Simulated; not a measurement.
**Lattice dynamics of CaO (Lime, Fm-3m)**

Aim: the vibrations of CaO (Lime, Fm-3m), their spectra, and whether the structure is stable.

Main program and level: unnamed code; DFT LDA, scalar-relativistic, plane waves, PAW; PAW set soft_1.

## 1. Starting point

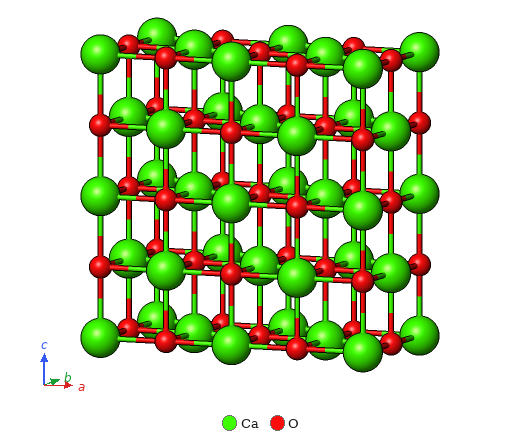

The starting structure, seen slightly off an axis (calcium green, oxygen red). 2×1×2 cells are drawn. This picture shows the conventional cell, with its axes. Some periodic images of atoms are drawn too.

## 2. Bringing the structure to rest

The cell and atoms are relaxed, since residual forces and stress would shift the frequencies.

The input, input.yaml:

```yaml
crystal:
  lattice:
    - [0.0, 2.4065, 2.4065]
    - [2.4065, 0.0, 2.4065]
    - [2.4065, 2.4065, 0.0]
  atoms:
    - { symbol: Ca, position: [0.0, 0.0, 0.0] }
    - { symbol: O, position: [0.5, 0.5, 0.5] }
kpoints:
  mp_grid: { grid: [8, 8, 8] }
hamiltonian:
  xc: lda
  pseudopotentials: { kind: paw, paw: { folder: soft_1 }, xc_functional: pbe }
scf:
  occupations: { method: gaussian, width: 0.02 }
output:
  forces: true
  stress: true
  eigenvalues: true
relax:
  adjacent_minimum: "off"
  f_tol: 0.005
  max_steps: 80
  cell: { stress_tol: 0.05 }
```

Started as:

```sh
$ dft run input.yaml --threads 4 --pin off --max-ram 10240MiB --backend cpu --events-out ev --progress --plain --runs-dir out
```

Numbers of over 12 decimals in the logs are rounded to 6 here.

The program printed:

```text
Engine: dft, x86_64-unknown-linux-gnu
Pseudopotentials: kind: paw
Pseudopotential: Ca, paw, valence charge 10, recommended cutoff 420 eV (normal), soft_1/Ca.paw
Pseudopotential: O, paw, valence charge 6, recommended cutoff 420 eV (normal), soft_1/O.paw
Functional definition: SPW92
  exchange = slater_x
  correlation = pw_c
Crystal: 2 atoms, lattice volume = 27.873 Å³
Basis set: ecut = 420 eV, 537 PW (Γ)
Bands: 12, of which v1, the nominal top of the filled ones, is band 8 counted from 1 (7 counted from 0)
Symmetry: 48 space group operations
Space group: Fm-3m (ITA 225), of the structure as read, at distance tolerance 3.0e-5 Å
k-points: 29 of 512
Non-local potential: Ca, projectors of the file, l = 0: 3, l = 1: 2, l = 2: 2
Non-local potential: O, projectors of the file, l = 0: 2, l = 1: 2, l = 2: 1
PAW form: soft (Blöchl's): semilocal exchange-correlation on the pseudo side does not see the compensation charge
PAW frozen core: Ca, regenerated for the run's functional, and the local potential with it (the file was generated under x = pbe(κ = 0.804, μ = 0.219515), c = pbe(β = 0.066725))
PAW frozen core: O, regenerated for the run's functional, and the local potential with it (the file was generated under x = pbe(κ = 0.804, μ = 0.219515), c = pbe(β = 0.066725))
PAW one-centre angular grid: Ca, 110 points (default); XC on 64 Gauss nodes
PAW one-centre angular grid: O, 110 points (default); XC on 64 Gauss nodes
Initial density: superposition of atomic densities (chi_scale 0.1, normalization cell, long waves kept (reshape's long-wave potential 0.00 eV rms))
Initial wavefunctions: pseudopotential atomic-orbital guess
Functional: x = slater, c = lda
SCF iter   1: F=—  HF=-2332.394794 eV  |F-HF|=—  |Δ(HF+E_count)|=         —  Δρ=1.15e-1  dr2=3.37e0  ethr=3.10e-3  ⟨swp⟩=7.1  Hψ=2427  notcnv=0
preconditioner: auto → none  [insulator: Δε(μ)=1.763 eV  Ē_g=17.369 eV  σ=0.020 eV  W_gap=1.00  n_scr=8 (ndim 8)  ℏωp=26.3 eV  f_vac=0.000  D(μ)=0.00/eV (n_scr^D=0)  ε∞_Penn≈3.3]
SCF iter   2: F=—  HF=-2331.596673 eV  |F-HF|=—  |Δ(HF+E_count)|=   7.98e-1  Δρ=2.07e-2  dr2=1.10e-1  ethr=3.10e-3  ⟨swp⟩=2.8  Hψ=961  notcnv=0
SCF iter   3: F=—  HF=-2331.597715 eV  |F-HF|=—  |Δ(HF+E_count)|=   1.04e-3  Δρ=9.36e-3  dr2=2.03e-2  ethr=6.88e-4  ⟨swp⟩=2.1  Hψ=466  notcnv=0
SCF iter   4: F=—  HF=-2331.603965 eV  |F-HF|=—  |Δ(HF+E_count)|=   6.25e-3  Δρ=7.84e-4  dr2=1.68e-4  ethr=1.27e-4  ⟨swp⟩=2.5  Hψ=547  notcnv=0
SCF iter   5: F=—  HF=-2331.603936 eV  |F-HF|=—  |Δ(HF+E_count)|=   2.84e-5  Δρ=1.55e-4  dr2=6.07e-6  ethr=1.05e-6  ⟨swp⟩=2.1  Hψ=663  notcnv=0
SCF iter   6: F=—  HF=-2331.603935 eV  |F-HF|=—  |Δ(HF+E_count)|=   1.11e-6  Δρ=3.91e-5  dr2=4.04e-7  ethr=3.79e-8  ⟨swp⟩=2.0  Hψ=435  notcnv=0
SCF iter   7: F=-2331.603935 eV  HF=-2331.603935 eV  |F-HF|=2.01e-8  |Δ(HF+E_count)|=   8.75e-8  Δρ=8.57e-6  dr2=2.20e-8  ethr=6.25e-10  ⟨swp⟩=4.9  Hψ=1507  notcnv=0
SCF 1 converged in 7 iterations: F = -2331.603935 eV  dr2 = 2.20e-8
  greatest PAW one-centre occupation: 0.996 electrons in one spin orbital (limit 2), on the Ca atom at site 0 (counted from 0), in its partial waves of l = 0
relax step   1: F+E_penalty+E_count = -2331.60393523 eV  Δ(F+E_penalty+E_count) = +0.000e0 eV  max|allowed force component| = 6.574e-29 eV/Å  Δτ_max = 0.0000 Å  P = -7.418 GPa  Ω = 27.873 Å³  (7 SCF iters, dr2 threshold 1.00e-7 eV, accepted)
Crystal: 2 atoms, lattice volume = 25.711 Å³
Basis set: ecut = 420 eV, 531 PW (Γ)
Initial density: handed on by an earlier stage of this run
Initial wavefunctions: those handed on with the density
iter 1 solved again at ethr=2.12e-5 eV; its pass at ethr=3.10e-3 eV (dr2=3.40e-3 eV) is discarded
SCF iter   1: F=—  HF=-2331.650133 eV  |F-HF|=—  |Δ(HF+E_count)|=         —  Δρ=4.24e-3  dr2=3.38e-3  ethr=2.12e-5  ⟨swp⟩=1.1  Hψ=2551  notcnv=0
preconditioner: auto → none  [insulator: Δε(μ)=3.435 eV  Ē_g=18.198 eV  σ=0.020 eV  W_gap=1.00  n_scr=8 (ndim 8)  ℏωp=27.4 eV  f_vac=0.000  D(μ)=0.00/eV (n_scr^D=0)  ε∞_Penn≈3.3]
SCF iter   2: F=—  HF=-2331.649264 eV  |F-HF|=—  |Δ(HF+E_count)|=   8.69e-4  Δρ=1.56e-3  dr2=5.35e-4  ethr=2.11e-5  ⟨swp⟩=2.9  Hψ=684  notcnv=0
SCF iter   3: F=—  HF=-2331.649317 eV  |F-HF|=—  |Δ(HF+E_count)|=   5.29e-5  Δρ=1.59e-3  dr2=4.87e-4  ethr=3.34e-6  ⟨swp⟩=2.7  Hψ=638  notcnv=0
SCF iter   4: F=—  HF=-2331.649232 eV  |F-HF|=—  |Δ(HF+E_count)|=   8.50e-5  Δρ=3.18e-4  dr2=1.30e-5  ethr=3.04e-6  ⟨swp⟩=2.0  Hψ=445  notcnv=0
SCF iter   5: F=—  HF=-2331.649236 eV  |F-HF|=—  |Δ(HF+E_count)|=   4.41e-6  Δρ=3.61e-5  dr2=1.24e-7  ethr=1.25e-9  ⟨swp⟩=3.0  Hψ=1382  notcnv=0
SCF iter   6: F=-2331.649236 eV  HF=-2331.649236 eV  |F-HF|=1.77e-10  |Δ(HF+E_count)|=   5.67e-8  Δρ=1.70e-6  dr2=3.43e-10  ethr=7.78e-10  ⟨swp⟩=2.4  Hψ=1103  notcnv=0
SCF 2 converged in 6 iterations: F = -2331.649236 eV  dr2 = 3.43e-10
relax step   2: F+E_penalty+E_count = -2331.64923618 eV  Δ(F+E_penalty+E_count) = -4.530e-2 eV  max|allowed force component| = 3.977e-30 eV/Å  Δτ_max = 0.0000 Å  P = +2.124 GPa  Ω = 25.711 Å³  energy of the carried Pulay correction = +5.052e-3 eV  (6 SCF iters, dr2 threshold 2.00e-7 eV, accepted)
Crystal: 2 atoms, lattice volume = 26.163 Å³
iter 1 solved again at ethr=1.43e-6 eV; its pass at ethr=3.10e-3 eV (dr2=2.29e-4 eV) is discarded
SCF iter   1: F=—  HF=-2331.650836 eV  |F-HF|=—  |Δ(HF+E_count)|=         —  Δρ=1.03e-3  dr2=2.01e-4  ethr=1.43e-6  ⟨swp⟩=1.7  Hψ=2496  notcnv=0
preconditioner: auto → none  [insulator: Δε(μ)=3.448 eV  Ē_g=18.123 eV  σ=0.020 eV  W_gap=1.00  n_scr=8 (ndim 8)  ℏωp=27.2 eV  f_vac=0.000  D(μ)=0.00/eV (n_scr^D=0)  ε∞_Penn≈3.2]
SCF iter   2: F=—  HF=-2331.650791 eV  |F-HF|=—  |Δ(HF+E_count)|=   4.52e-5  Δρ=4.22e-4  dr2=4.54e-5  ethr=1.26e-6  ⟨swp⟩=2.8  Hψ=636  notcnv=0
SCF iter   3: F=—  HF=-2331.650789 eV  |F-HF|=—  |Δ(HF+E_count)|=   1.98e-6  Δρ=4.00e-4  dr2=3.09e-5  ethr=2.84e-7  ⟨swp⟩=2.1  Hψ=458  notcnv=0
SCF iter   4: F=—  HF=-2331.650784 eV  |F-HF|=—  |Δ(HF+E_count)|=   4.98e-6  Δρ=7.62e-5  dr2=7.38e-7  ethr=1.93e-7  ⟨swp⟩=2.0  Hψ=435  notcnv=0
SCF iter   5: F=-2331.650785 eV  HF=-2331.650785 eV  |F-HF|=7.67e-10  |Δ(HF+E_count)|=   1.92e-7  Δρ=7.87e-6  dr2=5.32e-9  ethr=1.25e-9  ⟨swp⟩=5.0  Hψ=1612  notcnv=0
SCF 3 converged in 5 iterations: F = -2331.650785 eV  dr2 = 5.32e-9
relax step   3: F+E_penalty+E_count = -2331.65078456 eV  Δ(F+E_penalty+E_count) = -1.548e-3 eV  max|allowed force component| = 6.738e-30 eV/Å  Δτ_max = 0.0000 Å  P = -0.217 GPa  Ω = 26.163 Å³  energy of the carried Pulay correction = +3.964e-3 eV  (5 SCF iters, dr2 threshold 2.00e-7 eV, accepted)
[...]
relax step   4: F+E_penalty+E_count = -2331.65091616 eV  Δ(F+E_penalty+E_count) = -1.316e-4 eV  max|allowed force component| = 6.179e-30 eV/Å  Δτ_max = 0.0000 Å  P = -0.005 GPa  Ω = 26.120 Å³  energy of the carried Pulay correction = +4.066e-3 eV  (4 SCF iters, dr2 threshold 1.18e-7 eV, accepted)
[...]
relax step   5: F+E_penalty+E_count = -2331.64799576 eV  Δ(F+E_penalty+E_count) = +2.920e-3 eV  max|allowed force component| = 7.774e-30 eV/Å  Δτ_max = 0.0000 Å  P = -0.211 GPa  Ω = 26.120 Å³  stress off target by 2.11e-1 GPa  SCF on the basis re-selected at this cell (its energy is not comparable with the rows above)  (7 SCF iters)
[...]
relax step   6: F+E_penalty+E_count = -2331.64812393 eV  Δ(F+E_penalty+E_count) = -1.282e-4 eV  max|allowed force component| = 6.245e-30 eV/Å  Δτ_max = 0.0000 Å  P = +0.001 GPa  Ω = 26.078 Å³  energy of the carried Pulay correction = +1.005e-4 eV  (4 SCF iters, dr2 threshold 1.11e-7 eV, accepted)
iter 1 solved again at ethr=2.23e-6 eV; its pass at ethr=3.10e-3 eV (dr2=3.57e-4 eV) is discarded
SCF iter   1: F=—  HF=-2331.648081 eV  |F-HF|=—  |Δ(HF+E_count)|=         —  Δρ=8.38e-6  dr2=1.04e-8  ethr=2.23e-6  ⟨swp⟩=2.5  Hψ=3238  notcnv=0
eigensolver tolerance schedule: the retry pair's looser diagonalisation over-reported the residual by 34162.80 of it (diagonalisation noise at an unbounded share of the residual, at the tolerance the schedule requests for it); recorded, not acted on — ethr = c·dr2/N_el stays at c = 1.0e-1
SCF iter   2: F=—  HF=-2331.648079 eV  |F-HF|=—  |Δ(HF+E_count)|=   2.68e-6  Δρ=8.97e-6  dr2=1.81e-8  ethr=6.52e-11  ⟨swp⟩=2.9  Hψ=705  notcnv=0
SCF iter   3: F=—  HF=-2331.648079 eV  |F-HF|=—  |Δ(HF+E_count)|=   3.60e-9  Δρ=3.06e-6  dr2=1.07e-9  ethr=6.52e-11  ⟨swp⟩=2.0  Hψ=437  notcnv=0
SCF iter   4: F=—  HF=-2331.648079 eV  |F-HF|=—  |Δ(HF+E_count)|=  3.82e-10  Δρ=2.04e-6  dr2=8.43e-10  ethr=6.68e-12  ⟨swp⟩=2.0  Hψ=571  notcnv=0
SCF iter   5: F=—  HF=-2331.648079 eV  |F-HF|=—  |Δ(HF+E_count)|=  2.43e-10  Δρ=9.10e-7  dr2=1.74e-10  ethr=5.27e-12  ⟨swp⟩=2.0  Hψ=556  notcnv=0
SCF iter   6: F=-2331.648079 eV  HF=-2331.648079 eV  |F-HF|=6.37e-12  |Δ(HF+E_count)|=  5.18e-11  Δρ=1.89e-7  dr2=6.94e-12  ethr=1.00e-12  ⟨swp⟩=3.2  Hψ=1430  notcnv=0
SCF 7 converged in 6 iterations: F = -2331.648079 eV  dr2 = 6.94e-12
relax step   7: F+E_penalty+E_count = -2331.64807873 eV  Δ(F+E_penalty+E_count) = +4.520e-5 eV  max|allowed force component| = 8.809e-30 eV/Å  Δτ_max = 0.0000 Å  P = -0.003 GPa  Ω = 26.078 Å³  stress off target by 2.74e-3 GPa  SCF on the basis re-selected at this cell (its energy is not comparable with the rows above)  (6 SCF iters)
basis re-selected at this cell: Δ(F+E_penalty+E_count) = +4.520e-5 eV, ΔP = -0.004 GPa vs the last step (what re-selecting the basis moved, of the pressure what is left beyond the Pulay correction that the steps carried, after the strain that the cell walked since its last selection, with what the two solves' SCF thresholds leave and, on support functions, any second-order correction that the steps lacked; it is no m [...]
SCF converged after 6 iterations
Free energy (F): -2331.648079 eV
Harris-Foulkes:  -2331.648079 eV  (|F-HF|=6.37e-12)
Internal energy: -2331.648079 eV  (E = F + TS)
E sigma→0 (E₀):  -2331.648079 eV
Fermi energy:    9.732088 eV
--- Per-component energies (eV) ---
  E_band       = -91.442288
  E_kinetic    = 425.273866
  E_local      = -860.332082  (includes V_loc(G=0)·N_el)
  E_nonlocal   = 147.946587
  E_hartree    = 282.393560
  E_xc         = -198.969509
  E_vxc        = -251.549525  (∫ρ·V_xc dr)
  E_paw        = -974.639263  (= ΣΔE_a)
  E_vpaw       = -117.569031  (= ΣTr[D̂ρ^β])
  E_aug_tail   = 0.000787  (compensation charges beyond the density's cutoff)
  E_ewald      = -1153.702111
  E_core_change = 0.380088  (= ΣΔE_core)
  E_smearing   = -0.000000  (= −TS)
  E_closure    = -0.000000  (closes the sum)
  Σ components = -2331.648079   (vs F -2331.648079, Δ=0.00e0)
--- Forces (eV/Å), atoms counted from 1 ---
  atom   1  Ca    -0.00000000     0.00000000    -0.00000000
  atom   2  O      0.00000000     0.00000000     0.00000000
  max |Σ_I F_I| component: 1.60e-29 eV/Å
--- Stress (GPa, compression-positive) ---
       -0.002740      -0.000000      -0.000000
       -0.000000      -0.002740      -0.000000
       -0.000000       0.000000      -0.002740
  P = ⅓ Tr σ = -0.0027 GPa (-0.027 kbar)
--- Band table (eV; the first three rows and the last of 29) ---
  k-point 0: bands = [... 4 lower, -7.3202, 8.0078, 8.0078, 8.0078, 13.0990, 14.2775, 14.2775, 14.2775]
  k-point 1: bands = [... 4 lower, -7.0142, 7.4393, 7.7681, 7.7681, 13.7918, 14.2416, 14.5682, 14.5682]
  k-point 2: bands = [... 4 lower, -6.4388, 6.3622, 7.2602, 7.2602, 14.3292, 15.2787, 15.3343, 15.3343]
  k-point 28: bands = [... 4 lower, -6.5413, 6.5980, 6.9379, 6.9379, 14.3960, 14.3960, 16.8291, 17.9781]
--- Relaxed structure (5 steps of the walk, 5 accepted, 2 SCFs on fresh bases) ---
  F+E_penalty+E_count = -2331.64807873 eV   max|allowed force component| = 8.809e-30 eV/Å   (the final SCF, on the basis selected at the relaxed cell)
  cell:  # Å, volume = 26.0779 Å³
    - [0, 2.353681, 2.353681]
    - [2.353681, 0, 2.353681]
    - [2.353681, 2.353681, 0]
  atoms:
    - { symbol: Ca, position: [0, 0, 0] }
    - { symbol: O, position: [0.5, 0.5, 0.5] }
```

Wall time 1.5 s (4 threads of Intel Xeon Platinum 8488C (Sapphire Rapids), shared host); peak memory 0.36 GiB; 4.2 s of CPU time.

Relaxation path:

```tsv
step	energy less that of the first step (eV)	largest force component (eV/Å)	pressure (GPa)	volume (Å³)
1	0.0000	0.0000	-7.42	27.87
2	-0.0453	0.0000	2.12	25.71
3	-0.0468	0.0000	-0.22	26.16
4	-0.0470	0.0000	-0.01	26.12
5*	-0.0441	0.0000	-0.21	26.12
6	-0.0442	0.0000	0.00	26.08
7*	-0.0441	0.0000	0.00	26.08
```

Relaxation steps marked * repeat the geometry before them on a plane-wave basis chosen anew for their cell, so energy and pressure can jump there.

The run keeps the 48 symmetry operations that it works with, so distortions that break them were not tested.

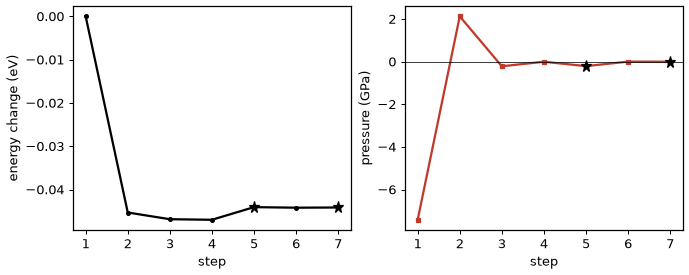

Energy and pressure along the relaxation. Stars mark steps on a basis chosen anew.

```tsv
conventional cell, symmetrised	before	after	change
a (Å)	4.813	4.707	-2.2 %
b (Å)	4.813	4.707	-2.2 %
c (Å)	4.813	4.707	-2.2 %
volume (Å³/atom)	13.94	13.04	-6.4 %
```

Final coordinates:

```xyz
2
Lattice="0.0000 2.3537 2.3537 2.3537 0.0000 2.3537 2.3537 2.3537 0.0000" Properties=species:S:1:pos:R:3 pbc="T T T"
Ca    0.0000    0.0000    0.0000
O     2.3537    2.3537    2.3537
```

This step gave:

* pressure: -0.002740 GPa
* gap on the k-mesh: 3.449 eV
* volume per atom: 13.04 Å³
* direct gap on mesh: 3.807 eV

In this step the volume went from 13.94 to 13.04 Å³/atom.

## 3. Tight relaxation

Phonons need a cell at rest on their own settings, so the relaxation is repeated with tight tolerances on forces and stress, using the mesh and the filling of the phonon run that follows.

input.yaml, the sections that differ from step 2:

```yaml
crystal:
  lattice:
    - [0.0, 2.3536805531, 2.3536805531]
    - [2.3536805531, 0.0, 2.3536805531]
    - [2.3536805531, 2.3536805531, 0.0]
  atoms:
    - { symbol: Ca, position: [0.0, 0.0, 0.0] }
    - { symbol: O, position: [0.5, 0.5, 0.5] }
scf:
  occupations: { method: fixed }
relax:
  adjacent_minimum: "off"
  f_tol: 0.001
  max_steps: 60
  cell: { stress_tol: 0.01 }
# kpoints, hamiltonian, output: as in step 2
```

The program printed:

```text
[...]
Crystal: 2 atoms, lattice volume = 26.078 Å³
Basis set: ecut = 420 eV, 531 PW (Γ)
Bands: 12, of which v1, the nominal top of the filled ones, is band 8 counted from 1 (7 counted from 0)
Symmetry: 48 space group operations
[...]
k-points: 29 of 512
[...]
k-point 28: bands = [... 4 lower, -6.5413, 6.5980, 6.9379, 6.9379, 14.3960, 14.3960, 16.8291, 17.9781]
--- Relaxed structure (1 steps of the walk, 1 accepted, 1 SCFs on fresh bases) ---
[...]
cell:  # Å, volume = 26.0779 Å³
    - [0.0, 2.3536805531, 2.3536805531]
    - [2.3536805531, 0.0, 2.3536805531]
    - [2.3536805531, 2.3536805531, 0.0]
  atoms:
    - { symbol: Ca, position: [0.0, 0.0, 0.0] }
    - { symbol: O, position: [0.5, 0.5, 0.5] }
[key lines of the parts left out:]
SCF converged after 7 iterations
Free energy (F): -2331.648079 eV
Fermi energy:    8.007814 eV
P = ⅓ Tr σ = -0.0028 GPa (-0.028 kbar)
```

It took 0.59 s on 4 threads; peak memory 0.36 GiB.

Little changed from the start: no atom moved by 0.005 Å and no cell edge by 0.1 %.

This step gave:

- pressure: -0.002753 GPa

The forces vanish by symmetry and the pressure is -0.003 GPa, within the tolerances set. The cell now holds 13.04 Å³/atom.

[end of part 1 of 3]

[Logs are printed without paths, hosts, clocks, repeated set-up lines and the standing remarks that a program may print on its own settings, such as how far it seeks lower states.]

[Hosts, paths, dates, database ids (printed as entryN), source tags and the programs' standing remarks are cut or masked in the printed files.]
